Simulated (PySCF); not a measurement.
**From one method to the next for AsP⁺**

Starting from one script, swap the method and compare what comes out for AsP⁺.

Method: method and basis as typed in the scripts; program: PySCF 2.14.0.

## 1. Where the work starts

AsP⁺: 2 atoms, charge 1, spin multiplicity 2.

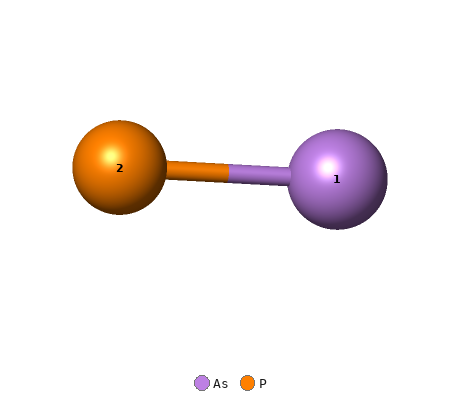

As it starts; arsenic purple, phosphorus orange; atoms are numbered from 1 in the order of the file.

## 2. Base script

Input file input.py:

```python
from pyscf import gto, scf
from pyscf.hessian import thermo

mol = gto.M(
    atom='As 0 0 0; P 0 0 2.34',
    basis='x2c-svpall',
    charge=1,
    spin=1,
    verbose=4,
)
mf = scf.UHF(mol)
mf = mf.sfx2c1e()
mf = mf.density_fit(auxbasis='def2-universal-jkfit')
mf.kernel()
hess = mf.Hessian().kernel()
print('wavenumber (cm^-1) =', thermo.harmonic_analysis(mol, hess)['freq_wavenumber'].round(1))
mf.dip_moment()
print('orbital energies (hartree):', [e[max(0, n-3):n+3].round(4) for e, n in zip(mf.mo_energy, mol.nelec)])
```

On the command line:

```
OMP_NUM_THREADS=1 python input.py
```

Standard output:

```text
PySCF version 2.14.0

[INPUT] verbose = 4
[INPUT] num. atoms = 2
[INPUT] num. electrons = 47
[INPUT] charge = 1
[INPUT] spin (= nelec alpha-beta = 2S) = 1
[INPUT] symmetry False subgroup None
[INPUT] Mole.unit = angstrom
[INPUT] Symbol           X                Y                Z      unit          X                Y                Z       unit  Magmom
[INPUT]  1 As     0.000000000000   0.000000000000   0.000000000000 AA    0.000000000000   0.000000000000   0.000000000000 Bohr   0.0
[INPUT]  2 P      0.000000000000   0.000000000000   2.340000000000 AA    0.000000000000   0.000000000000   4.421959131482 Bohr   0.0

nuclear repulsion = 111.941333079231
number of shells = 6
number of NR pGTOs = 110
number of NR cGTOs = 50
basis = x2c-svpall
ecp = {}

******** <class 'pyscf.df.df_jk.DFsfX2C1eUHF'> ********
method = DFsfX2C1eUHF
initial guess = minao
damping factor = 0
level_shift factor = 0
DIIS = <class 'pyscf.scf.diis.CDIIS'>
diis_start_cycle = 1
diis_space = 8
diis_damp = 0
SCF conv_tol = 1e-09
SCF conv_tol_grad = None
SCF max_cycles = 50
direct_scf = False
number electrons alpha = 24  beta = 23

******** <class 'pyscf.x2c.sfx2c1e.SpinFreeX2CHelper'> ********
approx = 1e
xuncontract = 1
Set gradient conv threshold to 3.16228e-05
******** <class 'pyscf.df.df.DF'> ********
auxbasis = def2-universal-jkfit
init E= -2599.65214764028
[... the frontier-level lines of each cycle are left out ...]

cycle= 1 E= -2599.67033714663  delta_E= -0.0182  |g|= 0.195  |ddm|= 1.21
cycle= 2 E= -2599.6998501749  delta_E= -0.0295  |g|= 0.078  |ddm|= 0.481
cycle= 3 E= -2599.70235029524  delta_E= -0.0025  |g|= 0.0241  |ddm|= 0.0942
cycle= 4 E= -2599.70275308132  delta_E= -0.000403  |g|= 0.0195  |ddm|= 0.06
cycle= 5 E= -2599.70304863703  delta_E= -0.000296  |g|= 0.00419  |ddm|= 0.0262
cycle= 6 E= -2599.70311204249  delta_E= -6.34e-05  |g|= 0.00337  |ddm|= 0.0122
cycle= 7 E= -2599.70316572518  delta_E= -5.37e-05  |g|= 0.00379  |ddm|= 0.00878
cycle= 8 E= -2599.70304905481  delta_E= 0.000117  |g|= 0.00251  |ddm|= 0.0233
cycle= 9 E= -2599.70305607284  delta_E= -7.02e-06  |g|= 0.00231  |ddm|= 0.00994
cycle= 10 E= -2599.70305042818  delta_E= 5.64e-06  |g|= 0.00228  |ddm|= 0.00147
[... 5 lines of further cycles left out ...]
cycle= 16 E= -2599.70292694319  delta_E= -6.04e-08  |g|= 5.87e-05  |ddm|= 0.000723
cycle= 17 E= -2599.70292695942  delta_E= -1.62e-08  |g|= 4.24e-05  |ddm|= 0.000296
cycle= 18 E= -2599.70292697234  delta_E= -1.29e-08  |g|= 4.27e-05  |ddm|= 0.000231
cycle= 19 E= -2599.70292697353  delta_E= -1.19e-09  |g|= 4.35e-05  |ddm|= 4.1e-05
cycle= 20 E= -2599.70292697074  delta_E= 2.79e-09  |g|= 3.69e-05  |ddm|= 0.000377
cycle= 21 E= -2599.70292697858  delta_E= -7.83e-09  |g|= 3.49e-05  |ddm|= 0.000362
cycle= 22 E= -2599.70292698019  delta_E= -1.61e-09  |g|= 3.5e-05  |ddm|= 4.51e-05
cycle= 23 E= -2599.70292697908  delta_E= 1.11e-09  |g|= 3.37e-05  |ddm|= 3.82e-05
cycle= 24 E= -2599.70292696832  delta_E= 1.08e-08  |g|= 1.36e-05  |ddm|= 0.000475
cycle= 25 E= -2599.70292696747  delta_E= 8.54e-10  |g|= 4.2e-06  |ddm|= 0.000144
Extra cycle  E= -2599.70292696751  delta_E= -4.23e-11  |g|= 3.23e-06  |ddm|= 9.69e-06
converged SCF energy = -2599.70292696751  <S^2> = 0.75501208  2S+1 = 2.0050058
wavenumber (cm^-1) = [312.1]
Dipole moment(X, Y, Z, Debye):  0.00000,  0.00000,  4.56908
orbital energies (hartree): [array([-0.63  , -0.6008, -0.5696, -0.2866, -0.2584, -0.1158]), array([-0.8851, -0.6234, -0.5574, -0.2772, -0.2511, -0.1837])]
```

Wall time 13 s (1 thread of Arm Neoverse V1, shared host); peak memory 0.37 GiB.

It gives: E(SCF) = -2599.702927 Eh, ⟨S²⟩ = 0.755, wavenumbers 312 cm⁻¹.

The bond length is a typed value, not an optimised one, so the wavenumber is not that of the minimum. The dipole of an ion depends on the origin.

## 3. Lc_wpbe (UKS)

Variant 1 changes functional: none (Hartree–Fock) → lc_wpbe; SCF type: UHF → UKS; step after the SCF: frequency → analyze.

Input file input.py:

```python
from pyscf import gto, dft

mol = gto.M(
    atom='As 0 0 0; P 0 0 2.34',
    basis='x2c-svpall',
    charge=1,
    spin=1,
    verbose=4,
)
mf = dft.UKS(mol, xc='lc_wpbe')
mf = mf.sfx2c1e()
mf = mf.density_fit(auxbasis='def2-universal-jkfit')
mf.kernel()
mf.analyze()
print('orbital energies (hartree):', [e[max(0, n-3):n+3].round(4) for e, n in zip(mf.mo_energy, mol.nelec)])
```

On the command line:

```
OMP_NUM_THREADS=1 python input.py
```

Standard output:

```text
PySCF version 2.14.0

[INPUT] verbose = 4
[INPUT] num. atoms = 2
[INPUT] num. electrons = 47
[INPUT] charge = 1
[INPUT] spin (= nelec alpha-beta = 2S) = 1
[INPUT] symmetry False subgroup None
[INPUT] Mole.unit = angstrom
[INPUT] Symbol           X                Y                Z      unit          X                Y                Z       unit  Magmom
[INPUT]  1 As     0.000000000000   0.000000000000   0.000000000000 AA    0.000000000000   0.000000000000   0.000000000000 Bohr   0.0
[INPUT]  2 P      0.000000000000   0.000000000000   2.340000000000 AA    0.000000000000   0.000000000000   4.421959131482 Bohr   0.0

nuclear repulsion = 111.941333079231
number of shells = 6
number of NR pGTOs = 110
number of NR cGTOs = 50
basis = x2c-svpall
ecp = {}

******** <class 'pyscf.df.df_jk.DFsfX2C1eUKS'> ********
method = DFsfX2C1eUKS
initial guess = minao
damping factor = 0
level_shift factor = 0
DIIS = <class 'pyscf.scf.diis.CDIIS'>
diis_start_cycle = 1
diis_space = 8
diis_damp = 0
SCF conv_tol = 1e-09
SCF conv_tol_grad = None
SCF max_cycles = 50
direct_scf = False
number electrons alpha = 24  beta = 23
XC library pyscf.dft.libxc version 7.0.0
    S. Lehtola, C. Steigemann, M. J.T. Oliveira, and M. A.L. Marques.,  SoftwareX 7, 1–5 (2018)
XC functionals = lc_wpbe
    O. A. Vydrov and G. E. Scuseria.,  J. Chem. Phys. 125, 234109 (2006)
radial grids:
    Treutler-Ahlrichs [JCP 102, 346 (1995); DOI:10.1063/1.469408] (M4) radial grids

becke partition: Becke, JCP 88, 2547 (1988); DOI:10.1063/1.454033
pruning grids: <function nwchem_prune>
grids dens level: 3
symmetrized grids: False
atomic radii adjust function: <function treutler_atomic_radii_adjust>
small_rho_cutoff = 0

******** <class 'pyscf.x2c.sfx2c1e.SpinFreeX2CHelper'> ********
approx = 1e
xuncontract = 1
Set gradient conv threshold to 3.16228e-05
tot grids = 39608
Create RSH-DF object <pyscf.df.df.DF object> for omega=0.4
******** <class 'pyscf.df.df.DF'> ********
auxbasis = auxmol.basis = def2-universal-jkfit
init E= -2601.63015958169
[... the frontier-level lines of each cycle are left out ...]

cycle= 1 E= -2601.60593389393  delta_E= 0.0242  |g|= 0.28  |ddm|= 1.22
cycle= 2 E= -2601.63553007029  delta_E= -0.0296  |g|= 0.199  |ddm|= 0.572
cycle= 3 E= -2601.64252059157  delta_E= -0.00699  |g|= 0.0171  |ddm|= 0.0838
cycle= 4 E= -2601.64272118824  delta_E= -0.000201  |g|= 0.00473  |ddm|= 0.0277
cycle= 5 E= -2601.64276091312  delta_E= -3.97e-05  |g|= 0.00341  |ddm|= 0.0112
cycle= 6 E= -2601.64278094907  delta_E= -2e-05  |g|= 0.00233  |ddm|= 0.0072
cycle= 7 E= -2601.64280561809  delta_E= -2.47e-05  |g|= 0.002  |ddm|= 0.00698
cycle= 8 E= -2601.64282039757  delta_E= -1.48e-05  |g|= 0.00205  |ddm|= 0.00417
cycle= 9 E= -2601.64277448836  delta_E= 4.59e-05  |g|= 0.00178  |ddm|= 0.0143
cycle= 10 E= -2601.64277700454  delta_E= -2.52e-06  |g|= 0.00148  |ddm|= 0.0096
cycle= 11 E= -2601.64282673348  delta_E= -4.97e-05  |g|= 0.00119  |ddm|= 0.0225
cycle= 12 E= -2601.64289068549  delta_E= -6.4e-05  |g|= 0.000855  |ddm|= 0.0402
cycle= 13 E= -2601.64291189626  delta_E= -2.12e-05  |g|= 0.000434  |ddm|= 0.0284
cycle= 14 E= -2601.64291347347  delta_E= -1.58e-06  |g|= 0.000156  |ddm|= 0.00537
cycle= 15 E= -2601.64291419641  delta_E= -7.23e-07  |g|= 6.92e-05  |ddm|= 0.00447
cycle= 16 E= -2601.64291411117  delta_E= 8.52e-08  |g|= 2.77e-05  |ddm|= 0.000346
cycle= 17 E= -2601.64291418344  delta_E= -7.23e-08  |g|= 1.35e-05  |ddm|= 0.000254
cycle= 18 E= -2601.64291418457  delta_E= -1.13e-09  |g|= 7.35e-06  |ddm|= 0.0001
cycle= 19 E= -2601.64291418496  delta_E= -3.92e-10  |g|= 5.28e-06  |ddm|= 5.05e-05
Extra cycle  E= -2601.64291418514  delta_E= -1.76e-10  |g|= 6.06e-06  |ddm|= 1.77e-05
converged SCF energy = -2601.64291418514  <S^2> = 0.75393233  2S+1 = 2.0039285
**** SCF Summaries ****
Total Energy =                       -2601.642914185140853
Nuclear Repulsion Energy =             111.941333079230773
One-electron Energy =                -3826.968746319734691
Two-electron Energy =                 1113.384499055362994
Two-electron Coulomb Energy =         1220.214662416788997
DFT Exchange-Correlation Energy =     -106.830163361425917
**** MO energy ****
                             alpha | beta                alpha | beta
MO #1   energy= -430.711526352319  | -430.711022014662  occ= 1 | 1
MO #2   energy= -77.0456481706962  | -77.0437609305374  occ= 1 | 1
MO #3   energy= -55.1203161215521  | -55.120135417324   occ= 1 | 1
MO #4   energy= -48.4104272763278  | -48.4095807907056  occ= 1 | 1
MO #5   energy= -48.40688189131    | -48.4066525719599  occ= 1 | 1
MO #6   energy= -48.405766523784   | -48.4056043712993  occ= 1 | 1
MO #7   energy= -7.5079668288938   | -7.5072347886925   occ= 1 | 1
MO #8   energy= -6.88436096277697  | -6.88218883480254  occ= 1 | 1
MO #9   energy= -5.4358669473895   | -5.43407772646456  occ= 1 | 1
MO #10  energy= -5.42436294461086  | -5.42391818194738  occ= 1 | 1
MO #11  energy= -5.42139602726068  | -5.42114305149933  occ= 1 | 1
MO #12  energy= -5.06923519431039  | -5.06291602233816  occ= 1 | 1
MO #13  energy= -5.06207185044908  | -5.06119938381845  occ= 1 | 1
MO #14  energy= -5.05878707791186  | -5.05763821158395  occ= 1 | 1
MO #15  energy= -2.00081040383141  | -1.99837113739575  occ= 1 | 1
MO #16  energy= -1.99833453799495  | -1.99638332704872  occ= 1 | 1
MO #17  energy= -1.99644249621964  | -1.99455485622636  occ= 1 | 1
MO #18  energy= -1.98765859504667  | -1.98741553379594  occ= 1 | 1
MO #19  energy= -1.98731212915501  | -1.98706723826262  occ= 1 | 1
MO #20  energy= -1.06448760366085  | -1.03209109788266  occ= 1 | 1
MO #21  energy= -0.90184689579961  | -0.879354212238161 occ= 1 | 1
MO #22  energy= -0.63699996026336  | -0.630853445000925 occ= 1 | 1
MO #23  energy= -0.620374780718136 | -0.583004059139615 occ= 1 | 1
MO #24  energy= -0.591188615625385 | -0.331952888339482 occ= 1 | 0
MO #25  energy= -0.319929474701381 | -0.290444656601884 occ= 0 | 0
MO #26  energy= -0.29603365607166  | -0.242188937523911 occ= 0 | 0
MO #27  energy= -0.165017524871293 | -0.154967442094313 occ= 0 | 0
MO #28  energy= 0.0605567212843332 | 0.0741695970384164 occ= 0 | 0
MO #29  energy= 0.177265172525757  | 0.186146687347033  occ= 0 | 0
MO #30  energy= 0.211204182819797  | 0.232532890376503  occ= 0 | 0
MO #31  energy= 0.222997761787005  | 0.234340483859464  occ= 0 | 0
MO #32  energy= 0.230966896664478  | 0.241714254264856  occ= 0 | 0
MO #33  energy= 0.272127742675236  | 0.297940300257937  occ= 0 | 0
MO #34  energy= 0.273446760612833  | 0.300290449675928  occ= 0 | 0
MO #35  energy= 0.304515054718327  | 0.320715662899729  occ= 0 | 0
MO #36  energy= 0.320992943806332  | 0.324823941782482  occ= 0 | 0
MO #37  energy= 0.403349798384975  | 0.412232814929775  occ= 0 | 0
MO #38  energy= 0.408012174793986  | 0.435483254022043  occ= 0 | 0
MO #39  energy= 0.408934790401159  | 0.441600043675291  occ= 0 | 0
MO #40  energy= 0.41210259943056   | 0.444718156011734  occ= 0 | 0
MO #41  energy= 0.431055207874516  | 0.444854093824405  occ= 0 | 0
MO #42  energy= 0.566946005307976  | 0.577546717108214  occ= 0 | 0
MO #43  energy= 0.568542633765211  | 0.589961077088507  occ= 0 | 0
MO #44  energy= 0.587210763450005  | 0.591601097915547  occ= 0 | 0
MO #45  energy= 0.858398786142485  | 0.86764968597172   occ= 0 | 0
MO #46  energy= 2.52371791764091   | 2.53109648879604   occ= 0 | 0
MO #47  energy= 2.52382189483717   | 2.53168338948339   occ= 0 | 0
MO #48  energy= 2.56892028617505   | 2.57644746365982   occ= 0 | 0
MO #49  energy= 2.58501543443371   | 2.58649233957604   occ= 0 | 0
MO #50  energy= 2.75727670745367   | 2.7605622652612    occ= 0 | 0

To work with the spin densities directly, `use mulliken_meta_spin()` only printing them here.

 ** Mulliken spin pop alpha/beta on meta-lowdin orthogonal AOs **
 ** Mulliken Spin Density (per AO)  **
spin_pop of  0 As 1s        0.00000
spin_pop of  0 As 2s       -0.00000
spin_pop of  0 As 3s        0.00001
spin_pop of  0 As 4s        0.00552
spin_pop of  0 As 5s       -0.00095
spin_pop of  0 As 2px       0.00000
spin_pop of  0 As 2py       0.00000
spin_pop of  0 As 2pz       0.00000
spin_pop of  0 As 3px       0.00002
spin_pop of  0 As 3py       0.00000
spin_pop of  0 As 3pz      -0.00000
spin_pop of  0 As 4px       0.37754
spin_pop of  0 As 4py       0.03318
spin_pop of  0 As 4pz      -0.00993
spin_pop of  0 As 5px       0.00173
spin_pop of  0 As 5py       0.00016
spin_pop of  0 As 5pz      -0.00052
spin_pop of  0 As 3dxy     -0.00006
spin_pop of  0 As 3dyz     -0.00001
spin_pop of  0 As 3dz^2    -0.00003
spin_pop of  0 As 3dxz     -0.00004
spin_pop of  0 As 3dx2-y2   -0.00006
spin_pop of  0 As 4dxy      0.00005
spin_pop of  0 As 4dyz      0.00036
spin_pop of  0 As 4dz^2    -0.00018
spin_pop of  0 As 4dxz      0.00603
spin_pop of  0 As 4dx2-y2    0.00013
spin_pop of  0 As 5dxy      0.00001
spin_pop of  0 As 5dyz     -0.00000
spin_pop of  0 As 5dz^2     0.00002
spin_pop of  0 As 5dxz      0.00003
spin_pop of  0 As 5dx2-y2    0.00001
spin_pop of  1 P 1s        0.00000
spin_pop of  1 P 2s        0.00018
spin_pop of  1 P 3s        0.00799
spin_pop of  1 P 4s       -0.00089
spin_pop of  1 P 2px       0.00008
spin_pop of  1 P 2py      -0.00001
spin_pop of  1 P 2pz      -0.00000
spin_pop of  1 P 3px       0.60935
spin_pop of  1 P 3py      -0.03360
spin_pop of  1 P 3pz      -0.00143
spin_pop of  1 P 4px       0.00050
spin_pop of  1 P 4py      -0.00002
spin_pop of  1 P 4pz      -0.00013
spin_pop of  1 P 3dxy      0.00000
spin_pop of  1 P 3dyz      0.00038
spin_pop of  1 P 3dz^2     0.00007
spin_pop of  1 P 3dxz      0.00432
spin_pop of  1 P 3dx2-y2    0.00018
 ** Mulliken Spin Density (per atom)  **
spin density of  0 As =      0.41302
spin density of  1 P =      0.58698
 ** Mulliken pop alpha/beta on meta-lowdin orthogonal AOs **
 ** Mulliken pop       alpha | beta **
pop of  0 As 1s        1.00000 | 1.00000
pop of  0 As 2s        1.00000 | 1.00000
pop of  0 As 3s        0.99990 | 0.99989
pop of  0 As 4s        0.95521 | 0.94970
pop of  0 As 5s        0.00282 | 0.00377
pop of  0 As 2px       1.00000 | 1.00000
pop of  0 As 2py       1.00000 | 1.00000
pop of  0 As 2pz       1.00000 | 1.00000
pop of  0 As 3px       0.99996 | 0.99994
pop of  0 As 3py       0.99997 | 0.99997
pop of  0 As 3pz       0.99997 | 0.99998
pop of  0 As 4px       0.37781 | 0.00027
pop of  0 As 4py       0.53088 | 0.49770
pop of  0 As 4pz       0.52119 | 0.53111
pop of  0 As 5px       0.00174 | 0.00002
pop of  0 As 5py       0.00209 | 0.00193
pop of  0 As 5pz       0.00802 | 0.00854
pop of  0 As 3dxy      0.99974 | 0.99980
pop of  0 As 3dyz      0.99975 | 0.99976
pop of  0 As 3dz^2     0.99970 | 0.99973
pop of  0 As 3dxz      0.99972 | 0.99976
pop of  0 As 3dx2-y2    0.99974 | 0.99980
pop of  0 As 4dxy      0.00022 | 0.00017
pop of  0 As 4dyz      0.00560 | 0.00524
pop of  0 As 4dz^2     0.00561 | 0.00578
pop of  0 As 4dxz      0.00623 | 0.00020
pop of  0 As 4dx2-y2    0.00035 | 0.00023
pop of  0 As 5dxy      0.00004 | 0.00003
pop of  0 As 5dyz      0.00005 | 0.00005
pop of  0 As 5dz^2     0.00013 | 0.00011
pop of  0 As 5dxz      0.00007 | 0.00003
pop of  0 As 5dx2-y2    0.00005 | 0.00003
pop of  1 P 1s        1.00000 | 0.99999
pop of  1 P 2s        0.99929 | 0.99911
pop of  1 P 3s        0.95326 | 0.94528
pop of  1 P 4s        0.00230 | 0.00320
pop of  1 P 2px       0.99991 | 0.99983
pop of  1 P 2py       0.99990 | 0.99990
pop of  1 P 2pz       0.99992 | 0.99992
pop of  1 P 3px       0.60970 | 0.00035
pop of  1 P 3py       0.45754 | 0.49114
pop of  1 P 3pz       0.54342 | 0.54485
pop of  1 P 4px       0.00054 | 0.00004
pop of  1 P 4py       0.00025 | 0.00027
pop of  1 P 4pz       0.00336 | 0.00349
pop of  1 P 3dxy      0.00000 | 0.00000
pop of  1 P 3dyz      0.00398 | 0.00359
pop of  1 P 3dz^2     0.00536 | 0.00529
pop of  1 P 3dxz      0.00433 | 0.00001
pop of  1 P 3dx2-y2    0.00040 | 0.00022
In total            24.00000 | 23.00000
 ** Mulliken atomic charges   ( Nelec_alpha | Nelec_beta ) **
charge of  0As =      0.57992  (    16.41655     16.00353 )
charge of  1P =      0.42008  (     7.58345      6.99647 )
Dipole moment(X, Y, Z, Debye):  0.00000,  0.00000,  4.38654
orbital energies (hartree): [array([-0.637 , -0.6204, -0.5912, -0.3199, -0.296 , -0.165 ]), array([-0.8794, -0.6309, -0.583 , -0.332 , -0.2904, -0.2422])]
```

It took 11 s on 1 thread of Arm Neoverse V1, shared host.

Outcome: E(SCF) = -2601.642914 Eh, ⟨S²⟩ = 0.754.

The bond length is a typed value, not an optimised one.

## 4. Stability test

Variant 2 changes step after the SCF: frequency → stability.

Edit input.py of step 2 so:

```diff
@@ -1,3 +1,2 @@
 from pyscf import gto, scf
-from pyscf.hessian import thermo
 
@@ -14,4 +13,3 @@
 mf.kernel()
-hess = mf.Hessian().kernel()
-print('wavenumber (cm^-1) =', thermo.harmonic_analysis(mol, hess)['freq_wavenumber'].round(1))
+mf.stability(internal=True, external=True)
 mf.dip_moment()
```

On the command line:

```
OMP_NUM_THREADS=1 python input.py
```

Standard output:

```text
PySCF version 2.14.0

[INPUT] verbose = 4
[INPUT] num. atoms = 2
[INPUT] num. electrons = 47
[INPUT] charge = 1
[INPUT] spin (= nelec alpha-beta = 2S) = 1
[INPUT] symmetry False subgroup None
[INPUT] Mole.unit = angstrom
[INPUT] Symbol           X                Y                Z      unit          X                Y                Z       unit  Magmom
[INPUT]  1 As     0.000000000000   0.000000000000   0.000000000000 AA    0.000000000000   0.000000000000   0.000000000000 Bohr   0.0
[INPUT]  2 P      0.000000000000   0.000000000000   2.340000000000 AA    0.000000000000   0.000000000000   4.421959131482 Bohr   0.0

nuclear repulsion = 111.941333079231
number of shells = 6
number of NR pGTOs = 110
number of NR cGTOs = 50
basis = x2c-svpall
ecp = {}

******** <class 'pyscf.df.df_jk.DFsfX2C1eUHF'> ********
method = DFsfX2C1eUHF
initial guess = minao
damping factor = 0
level_shift factor = 0
DIIS = <class 'pyscf.scf.diis.CDIIS'>
diis_start_cycle = 1
diis_space = 8
diis_damp = 0
SCF conv_tol = 1e-09
SCF conv_tol_grad = None
SCF max_cycles = 50
direct_scf = False
number electrons alpha = 24  beta = 23

******** <class 'pyscf.x2c.sfx2c1e.SpinFreeX2CHelper'> ********
approx = 1e
xuncontract = 1
Set gradient conv threshold to 3.16228e-05
******** <class 'pyscf.df.df.DF'> ********
auxbasis = def2-universal-jkfit
init E= -2599.65214764028
[... the frontier-level lines of each cycle are left out ...]

cycle= 1 E= -2599.67033714663  delta_E= -0.0182  |g|= 0.195  |ddm|= 1.21
cycle= 2 E= -2599.6998501749  delta_E= -0.0295  |g|= 0.078  |ddm|= 0.481
cycle= 3 E= -2599.70235029524  delta_E= -0.0025  |g|= 0.0241  |ddm|= 0.0942
cycle= 4 E= -2599.70275308132  delta_E= -0.000403  |g|= 0.0195  |ddm|= 0.06
cycle= 5 E= -2599.70304863703  delta_E= -0.000296  |g|= 0.00419  |ddm|= 0.0262
cycle= 6 E= -2599.70311204249  delta_E= -6.34e-05  |g|= 0.00337  |ddm|= 0.0122
cycle= 7 E= -2599.70316572518  delta_E= -5.37e-05  |g|= 0.00379  |ddm|= 0.00878
cycle= 8 E= -2599.70304905481  delta_E= 0.000117  |g|= 0.00251  |ddm|= 0.0233
cycle= 9 E= -2599.70305607284  delta_E= -7.02e-06  |g|= 0.00231  |ddm|= 0.00994
cycle= 10 E= -2599.70305042818  delta_E= 5.64e-06  |g|= 0.00228  |ddm|= 0.00147
[... 5 lines of further cycles left out ...]
cycle= 16 E= -2599.70292694319  delta_E= -6.04e-08  |g|= 5.87e-05  |ddm|= 0.000723
cycle= 17 E= -2599.70292695942  delta_E= -1.62e-08  |g|= 4.24e-05  |ddm|= 0.000296
cycle= 18 E= -2599.70292697234  delta_E= -1.29e-08  |g|= 4.27e-05  |ddm|= 0.000231
cycle= 19 E= -2599.70292697353  delta_E= -1.19e-09  |g|= 4.35e-05  |ddm|= 4.1e-05
cycle= 20 E= -2599.70292697074  delta_E= 2.79e-09  |g|= 3.69e-05  |ddm|= 0.000377
cycle= 21 E= -2599.70292697858  delta_E= -7.83e-09  |g|= 3.49e-05  |ddm|= 0.000362
cycle= 22 E= -2599.70292698019  delta_E= -1.61e-09  |g|= 3.5e-05  |ddm|= 4.51e-05
cycle= 23 E= -2599.70292697908  delta_E= 1.11e-09  |g|= 3.37e-05  |ddm|= 3.82e-05
cycle= 24 E= -2599.70292696832  delta_E= 1.08e-08  |g|= 1.36e-05  |ddm|= 0.000475
cycle= 25 E= -2599.70292696747  delta_E= 8.54e-10  |g|= 4.2e-06  |ddm|= 0.000144
Extra cycle  E= -2599.70292696751  delta_E= -4.23e-11  |g|= 3.23e-06  |ddm|= 9.69e-06
converged SCF energy = -2599.70292696751  <S^2> = 0.75501208  2S+1 = 2.0050058
uhf_internal: lowest eigs of H = [-0.23028231 -0.10906497 -0.06177438]
<class 'pyscf.df.df_jk.DFsfX2C1eUHF'> wavefunction has an internal instability
uhf_real2complex: lowest eigs of H = [-0.03322853  0.0045394   0.0441799 ]
<class 'pyscf.df.df_jk.DFsfX2C1eUHF'> wavefunction has an real -> complex instability
uhf_external: lowest eigs of H = [-0.11418342 -0.07363309 -0.00889156]
<class 'pyscf.df.df_jk.DFsfX2C1eUHF'> wavefunction has an UHF/UKS -> GHF/GKS instability
Dipole moment(X, Y, Z, Debye):  0.00000,  0.00000,  4.56908
orbital energies (hartree): [array([-0.63  , -0.6008, -0.5696, -0.2866, -0.2584, -0.1158]), array([-0.8851, -0.6234, -0.5574, -0.2772, -0.2511, -0.1837])]
```

Run time: 8.1 s. Hardware: 1 thread of Arm Neoverse V1, shared host.

This run: E(SCF) = -2599.702927 Eh (no change), ⟨S²⟩ = 0.755, internal unstable; real -> complex unstable; UHF/UKS -> GHF/GKS unstable.

The bond length is a typed value, not an optimised one. A lower solution of the same kind exists, so this energy is an upper bound.

(Part 1 of 2 ends here.)
